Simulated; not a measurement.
**Single-point calculation of Ni$_{3}$Sn$_{2}$S$_{2}$**

- system: Ni$_{3}$Sn$_{2}$S$_{2}$ (R-3m, 7 atoms in the cell)
- method: DFT, PBE, plane waves, PAW, no spin polarisation

The structure derives from an entry of the Crystallography Open Database. Figures and captions count atoms from 1; the log counts them from 0 in places.

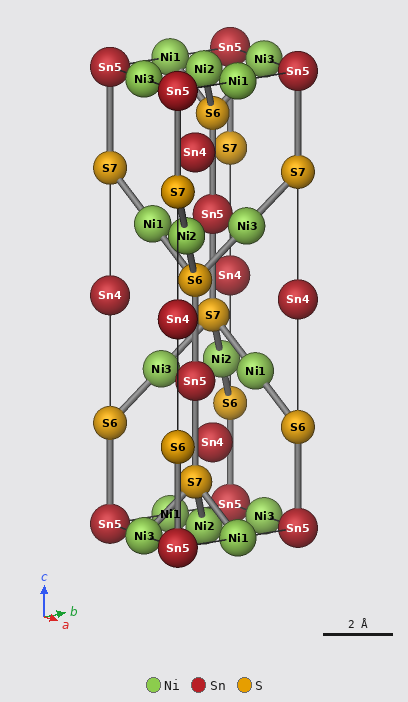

Fig. 1: The structure as given in the input (ball-and-stick view of the cell 3 times as large as that of the calculation, set on its symmetry axes, seen slightly off an axis; atoms are numbered from 1 in the order of the input).

Input file
```yaml
crystal:
  lattice:
    - [2.7585272838, 1.5926364698, 4.4564946686]
    - [-2.7585272838, 1.5926364698, 4.4564946686]
    - [0.0, -3.1852729397, 4.4564946685]
  atoms:
    - { symbol: Ni, position: [0.0, 0.5, 0.5] }
    - { symbol: Ni, position: [0.5, 0.0, 0.5] }
    - { symbol: Ni, position: [0.5, 0.5, 0.0] }
    - { symbol: Sn, position: [0.5, 0.5, 0.5] }
    - { symbol: Sn, position: [0.0, 0.0, 0.0] }
    - { symbol: S, position: [0.2208007138, 0.2208007138, 0.2208007138] }
    - { symbol: S, position: [0.7791992862, 0.7791992862, 0.7791992862] }
basis:
  ecutwfc: 420
kpoints:
  mp_grid: { grid: [3, 3, 3] }
  band_path:
    path:
      - [[0.0, 0.0, 0.0], [0.5, 0.5, 0.5], [0.74818909, 0.25181091, 0.5]]
      - [[0.5, -0.25181091, 0.25181091], [0.5, 0.0, 0.0], [0.0, 0.0, 0.0], [0.37590545, -0.37590545, 0.0]]
      - [[0.62409455, 0.0, 0.37590545], [0.5, 0.0, 0.5], [0.0, 0.0, 0.0]]
    npoints: 14
hamiltonian:
  xc: pbe
scf:
  occupations: { method: fermi_dirac, width: 0.15 }
  n_extra_bands: 17
output:
  forces: true
  stress: true
  eigenvalues: true
  populations: true
  dos: { projected: true, de: 0.02, nscf_kmesh: { grid: [5, 5, 5] } }
  bader: true
  write_density: true
  write_potential: true
  elf: true
  volumetric_format: npy
```

Hardware: 1 thread of Arm Neoverse V2, 24 GiB of memory available, shared host.

Command:
```bash
dft run input.yaml --threads 1 --pin off --max-ram 2560MiB --backend cpu --events-out ev --progress --plain --runs-dir out
```

Log
```
scf.n_extra_bands = 17 over 47 filled bands (N_el = 94.0): the run solves 64 bands
Engine: dft, aarch64-unknown-linux-gnu
Pseudopotentials: kind: paw
Pseudopotential: Ni, paw, valence charge 18, recommended cutoff 420 eV (normal), Ni.paw
Pseudopotential: Sn, paw, valence charge 14, recommended cutoff 420 eV (normal), Sn.paw
Pseudopotential: S, paw, valence charge 6, recommended cutoff 420 eV (normal), S.paw
Functional definition: PBE
  parameter kappa = 0.804
  parameter beta = 0.06672455060314922
  exchange = pbe_x(kappa = kappa, mu = beta*pi^2/3)
  correlation = pbe_c(beta = beta)
Crystal: 7 atoms, lattice volume = 117.473 Å³
Basis set: ecut = 420 eV, 2265 PW (Γ), exchange–correlation on 80×80×80 points (8 copies of the dense FFT grid, shifted against one another)
Bands: 64, of which v1, the nominal top of the filled ones, is band 47 counted from 1 (46 counted from 0)
Symmetry: 12 space group operations
Space group: R-3m (ITA 166), of the structure as read, at distance tolerance 4.9e-5 Å
k-points: 6 of 27
Non-local potential: Ni, projectors of the file, l = 0: 3, l = 1: 2, l = 2: 3, l = 3: 1
Non-local potential: Sn, projectors of the file, l = 0: 2, l = 1: 2, l = 2: 2, l = 3: 2
Non-local potential: S, projectors of the file, l = 0: 2, l = 1: 2, l = 2: 2
PAW form: soft (Blöchl's): semilocal exchange-correlation on the pseudo side does not see the compensation charge
PAW one-centre angular grid: Ni, 590 points (default); XC on 64 Gauss nodes
PAW one-centre angular grid: Sn, 590 points (default); XC on 64 Gauss nodes
PAW one-centre angular grid: S, 110 points (default); XC on 64 Gauss nodes
Initial density: superposition of atomic densities (neutral atoms: chi_scale 0, normalization atom), corrected by the library's trained network
Initial wavefunctions: pseudopotential atomic-orbital guess
Functional: x = pbe(κ = 0.804, μ = 0.2195149727645171), c = pbe(β = 0.06672455060314922)
SCF iter   1: F=—  HF=-31374.503610 eV  |F-HF|=—  |Δ(HF+E_count)|=         —  Δρ=2.01e-3  dr2=3.03e-3  ethr=1.77e-3  ⟨swp⟩=6.7  Hψ=1607  notcnv=0  defer=12
preconditioner: auto → Kerker (q_TF=auto, 2.629 Å⁻¹)  [metal: Δε(μ)=0.233 eV  Ē_g=14.865 eV  σ=0.150 eV  W_gap=0.33  n_scr=26 (ndim 8)  ℏωp=28.7 eV  f_vac=0.000  D(μ)=3.37/eV (n_scr^D=20)]
SCF iter   2: F=—  HF=-31374.503615 eV  |F-HF|=—  |Δ(HF+E_count)|=   4.56e-6  Δρ=1.25e-3  dr2=1.08e-3  ethr=3.22e-6  ⟨swp⟩=2.0  Hψ=727  notcnv=0  defer=12
SCF iter   3: F=—  HF=-31374.503869 eV  |F-HF|=—  |Δ(HF+E_count)|=   2.54e-4  Δρ=4.39e-4  dr2=2.09e-4  ethr=1.15e-6  ⟨swp⟩=2.0  Hψ=423  notcnv=0  defer=12
SCF iter   4: F=—  HF=-31374.503931 eV  |F-HF|=—  |Δ(HF+E_count)|=   6.29e-5  Δρ=1.43e-4  dr2=3.15e-5  ethr=2.22e-7  ⟨swp⟩=2.0  Hψ=407  notcnv=0  defer=12
SCF iter   5: F=—  HF=-31374.503941 eV  |F-HF|=—  |Δ(HF+E_count)|=   9.82e-6  Δρ=1.00e-4  dr2=1.06e-5  ethr=3.35e-8  ⟨swp⟩=2.2  Hψ=481  notcnv=0  defer=12
SCF iter   6: F=—  HF=-31374.503940 eV  |F-HF|=—  |Δ(HF+E_count)|=   1.22e-6  Δρ=5.40e-5  dr2=2.52e-6  ethr=1.13e-8  ⟨swp⟩=1.0  Hψ=356  notcnv=0  defer=12
SCF iter   7: F=—  HF=-31374.503940 eV  |F-HF|=—  |Δ(HF+E_count)|=   3.83e-7  Δρ=1.69e-5  dr2=2.54e-7  ethr=2.68e-9  ⟨swp⟩=1.8  Hψ=412  notcnv=0  defer=12
SCF iter   8: F=-31374.503940 eV  HF=-31374.503940 eV  |F-HF|=9.79e-9  |Δ(HF+E_count)|=   2.33e-8  Δρ=4.04e-6  dr2=1.27e-8  ethr=1.06e-10  ⟨swp⟩=14.7  Hψ=2730  notcnv=0
SCF 1 converged in 8 iterations: F = -31374.503940 eV  dr2 = 1.27e-8
  greatest PAW one-centre occupation: 1.001 electrons in one spin orbital (limit 2), on the Ni atom at site 2 (counted from 0), in its partial waves of l = 1
```

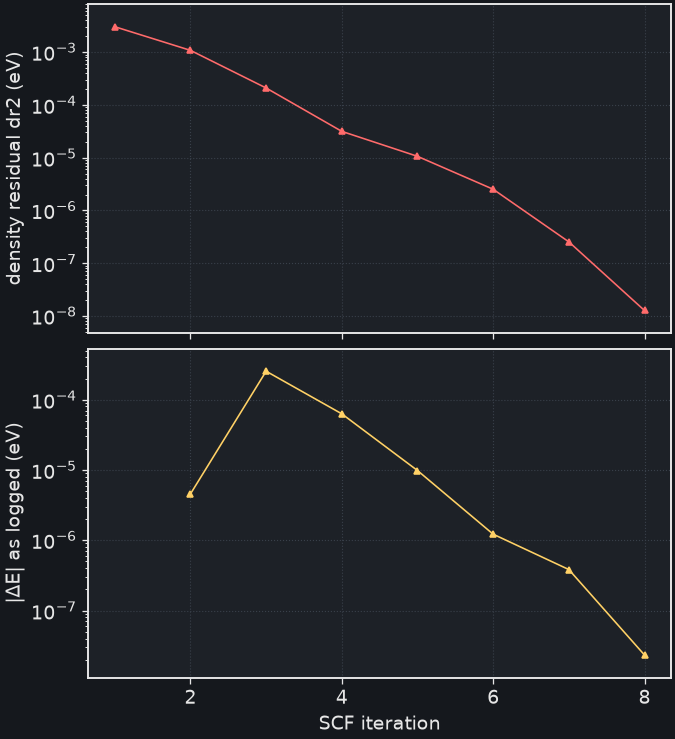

Fig. 2: Convergence of the self-consistent field: density residual dr2 and size of the energy change against the SCF iteration. The residual falls at every step.

```
NSCF: frozen V_eff on 101 k-points
NSCF: frozen V_eff on 19 k-points
SCF converged after 8 iterations
Free energy (F): -31374.503940 eV
Harris-Foulkes:  -31374.503940 eV  (|F-HF|=9.79e-9)
Internal energy: -31374.248697 eV  (E = F + TS)
E sigma→0 (E₀):  -31374.376319 eV
Entropy (-TS):   -0.255242 eV (-36.463 meV/atom)
Fermi energy:    12.735457 eV
--- Per-component energies (eV) ---
  E_band       = -1206.410026
  E_kinetic    = 1441.595429
  E_local      = -16227.777862  (includes V_loc(G=0)·N_el)
  E_nonlocal   = 1912.715915
  E_hartree    = 7341.358796
  E_xc         = -1214.408150
  E_vxc        = -696.048308  (∫ρ·V_xc dr)
  E_paw        = -14375.185618  (= ΣΔE_a)
  E_vpaw       = -2319.628491  (= ΣTr[D̂ρ^β])
  E_aug_tail   = 0.001565  (compensation charges beyond the density's cutoff)
  E_ewald      = -10252.548772
  E_smearing   = -0.255242  (= −TS)
  E_closure    = 0.000000  (closes the sum)
  Σ components = -31374.503940   (vs F -31374.503940, Δ=0.00e0)
--- Forces (eV/Å), atoms counted from 1 ---
  atom   1  Ni    -0.00000000     0.00000000     0.00000000
  atom   2  Ni    -0.00000000    -0.00000000     0.00000000
  atom   3  Ni    -0.00000000    -0.00000000    -0.00000000
  atom   4  Sn    -0.00000000     0.00000000     0.00000000
  atom   5  Sn     0.00000000     0.00000000    -0.00000000
  atom   6  S      0.00000000    -0.00000000     0.00026438
  atom   7  S     -0.00000000     0.00000000    -0.00026438
  max |Σ_I F_I| component: 1.49e-28 eV/Å
--- Stress (GPa, compression-positive) ---
       -0.002653       0.000000      -0.000000
        0.000000      -0.002653      -0.000000
       -0.000000      -0.000000       0.002229
  P = ⅓ Tr σ = -0.0010 GPa (-0.010 kbar)
--- Band table (eV; the first three rows and the last of 6) ---
  k-point 0: bands = ["-90.5515", "-90.5475", "-90.5475", "-51.2358", "-51.2103", "-51.2103", "-50.8723", "-50.8526", "-50.8526", "-50.8300", "-50.8300", "-50.8177", "-9.0028", "-9.0028", "-8.9411", "-8.9374", "-8.9374", "-8.8929", "-8.8706", "-8.8706", "-8.7939", "-8.7939", "-2.0330", "-0.4797", "4.4626", "6.1440", "6.7781", "6.9466", "6.9466", "8.1779", "8.9075", "8.9075", "9.9811", "10.0049", "10.0049", "10.1476", "10.1476", "10.4107", "10.6045", "10.6045", "10.9192", "10.9192", "11.2322", "11.3214", "11.3214", "11.9414", "12.1742", "12.3622", "12.3622", "12.7221", "15.7320", "15.7320", "15.8986", "15.8986", "16.4865", "20.1898", "22.2868", "22.2868", "22.3945", "22.9444", "22.9444", "23.4161", "23.7971", "23.8379"]
  k-point 1: bands = ["-90.5507", "-90.5483", "-90.5475", "-51.2302", "-51.2155", "-51.2102", "-50.8676", "-50.8547", "-50.8498", "-50.8332", "-50.8296", "-50.8210", "-9.0011", "-9.0002", "-8.9363", "-8.9311", "-8.9291", "-8.8940", "-8.8761", "-8.8755", "-8.7952", "-8.7922", "-1.6296", "-0.8380", "4.3386", "5.1293", "6.8169", "7.1566", "7.5662", "7.8176", "8.0306", "9.0123", "9.5199", "9.7359", "9.7798", "10.0347", "10.3471", "10.5279", "10.7991", "11.0763", "11.0767", "11.2161", "11.3378", "11.3382", "11.6359", "12.2528", "12.2579", "12.9703", "13.0403", "14.5595", "14.8368", "14.8857", "15.8361", "17.9620", "18.0425", "19.2649", "19.7236", "20.3788", "20.8412", "21.3069", "22.6312", "23.1223", "23.1239", "23.2643"]
  k-point 2: bands = ["-90.5507", "-90.5483", "-90.5475", "-51.2302", "-51.2155", "-51.2102", "-50.8676", "-50.8547", "-50.8498", "-50.8332", "-50.8296", "-50.8210", "-9.0017", "-9.0001", "-8.9381", "-8.9336", "-8.9261", "-8.8934", "-8.8776", "-8.8695", "-8.7955", "-8.7905", "-1.5731", "-0.7876", "3.8980", "5.5391", "6.1125", "6.3069", "7.8842", "8.1831", "8.8146", "9.0737", "9.3701", "9.7934", "9.8284", "10.1841", "10.2041", "10.5788", "10.7543", "10.7927", "11.1276", "11.2577", "11.3706", "11.3850", "11.6045", "12.0041", "12.7084", "13.6753", "13.9582", "13.9683", "14.8221", "15.6895", "15.8329", "16.6335", "17.4439", "19.5355", "19.7536", "20.2574", "20.3368", "21.0810", "21.6424", "22.2355", "23.2910", "23.6611"]
  k-point 5: bands = ["-90.5507", "-90.5483", "-90.5475", "-51.2302", "-51.2155", "-51.2102", "-50.8677", "-50.8547", "-50.8498", "-50.8332", "-50.8296", "-50.8210", "-9.0008", "-8.9988", "-8.9371", "-8.9274", "-8.9260", "-8.8937", "-8.8750", "-8.8748", "-8.7954", "-8.7926", "-1.1845", "-1.1427", "3.9992", "4.3840", "6.6157", "7.4834", "7.9116", "8.0670", "8.3538", "8.8100", "8.9044", "9.6831", "9.9035", "10.2084", "10.3975", "10.4767", "10.8431", "10.9709", "11.1250", "11.1943", "11.2122", "11.4323", "11.4772", "12.2741", "12.4861", "13.4520", "14.0699", "14.6670", "15.4503", "16.0837", "16.3463", "17.6250", "18.1624", "18.3838", "19.7655", "19.9968", "20.2189", "20.4579", "21.2197", "21.4330", "21.5905", "23.1539"]
--- Löwdin populations: 7 sites ---
  site symbol       q [e]
     0     Ni     17.5120
     1     Ni     17.5120
     2     Ni     17.5120
     3     Sn     14.0641
     4     Sn     14.0920
     5      S      6.3110
     6      S      6.3110
  spilling = 0.007297 (of n_electrons = 94.000000)
--- Bader charges: 7 sites ---
  site symbol  charge [e]  shift [e]
     0     Ni      0.0543     0.0003
     1     Ni      0.0543     0.0003
     2     Ni      0.0543     0.0003
     3     Sn      0.6430     0.0006
     4     Sn      0.6358     0.0005
     5      S     -0.7209     0.0010
     6      S     -0.7209     0.0010
  estimated error of the sums over rays = 6.7e-4 e
```

File bader_charges.tsv
```
# site	symbol	x_ang	y_ang	z_ang	partial_charge_e	electrons	volume_ang3	relative_density_drop	shared_charge_e	partial_wave_shift_e
# quadrature_error_electrons = 6.7e-4
0	Ni	-1.3793	-0.7963	4.4565	0.05432	27.94568	12.47	-	0.05432	0.00029
1	Ni	1.3793	-0.7963	4.4565	0.05432	27.94568	12.47	-	0.05432	0.00029
2	Ni	0.0000	1.5926	4.4565	0.05431	27.94569	12.47	-	0.05431	0.00029
3	Sn	0.0000	0.0000	6.6847	0.64300	49.35700	20.52	-	0.64300	0.00058
4	Sn	0.0000	0.0000	0.0000	0.63581	49.36419	20.32	-	0.63581	0.00049
5	S	0.0000	0.0000	2.9520	-0.72088	16.72088	19.61	-	-0.72088	0.00097
6	S	0.0000	0.0000	10.4175	-0.72088	16.72088	19.61	-	-0.72088	0.00097
```

Results in brief

```tsv
quantity	value
outcome	converged
space group (tolerance 0.01 Å)	R-3m (166)
electrons treated	94
free energy	−31374.5039 eV
Fermi energy	12.735 eV
gap on the k-point mesh	none (metallic)
pressure	0.00 GPa
largest force (length of the vector)	under 0.001 eV/Å
wall time	76 s
peak memory	0.61 GiB
```

Remarks

These settings are looser than, or depart from, a standard set-up, so the numbers are not reference values for this system. Results for this metal are sensitive to the k-point mesh. The run has no spin polarisation, so a magnetic state may lie lower.
